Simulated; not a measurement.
# A hop: Zn_i in CaC₂

A Zn interstitial in CaC₂ (C2/c), in a supercell of 48 atoms with charge +2. A path for a Zn atom between two relaxed sites was found by the nudged elastic band method with five images, the highest of which climbs to the saddle (LDA). Points are images; the line only guides the eye.

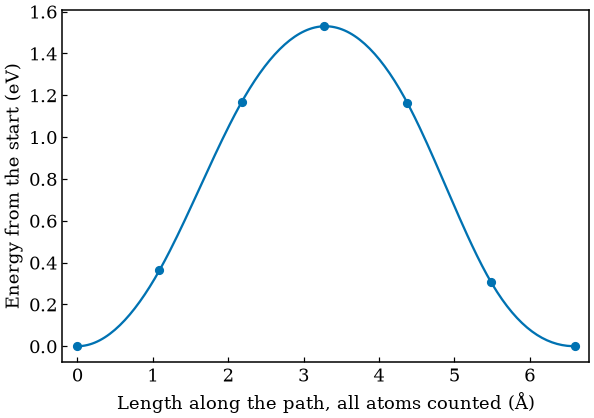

The barrier is 1.53 eV, the same both ways to within 0.01 eV. At the highest image the moving Zn atom is 1.91 Å from its nearest neighbour, a C atom, against 1.96 Å at the start. With an assumed attempt frequency of 10¹³ per second, that means practically no hops at 400 K. Charged cells stand in a uniform background. Whether CaC₂ takes this structure at room conditions isn't tested here.

Values given without a source come from calculations.

The run (nudged elastic band, LDA, Ca16ZnC32, 49 atoms, charge +2, k-mesh 1×1×1, cutoff 420 eV) took 11 min on 4 threads of Intel Xeon 6975P-C (Granite Rapids), shared host.
